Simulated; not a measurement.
# How phonons limit the conductivity of CaPd₂As₂

CaPd₂As₂ in the tetragonal space group I4/mmm; a = 4.277 Å and c = 10.128 Å. Computed with PBEsol: phonons by linear response on 4 × 4 × 4 wavevectors and couplings interpolated to a 20 × 20 × 20 mesh, at the computed lattice constants.

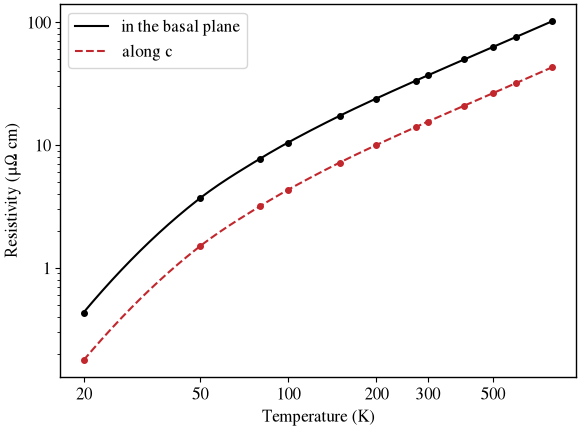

At 300 K scattering by phonons gives 36.9 μΩ cm in the basal plane and 15.5 μΩ cm along c. Above room temperature the resistivity in the basal plane rises as T to the power 1.04, in proportion to T, as the number of phonons does. Between the two finest meshes of electron states the mean over directions at 300 K still changes by 4 %. Impurities, defects and surfaces, which add to the resistivity of a real sample, are left out.

Run time: 4.4 min on 1 × NVIDIA GB200 with 16 threads of Arm Neoverse V2, shared host (DFPT phonons and electron-phonon coupling, PBEsol, CaAs2Pd2, 5 atoms, k-mesh 12×12×12, cutoff 420 eV, q-mesh 4×4×4, dense mesh 20×20×20).
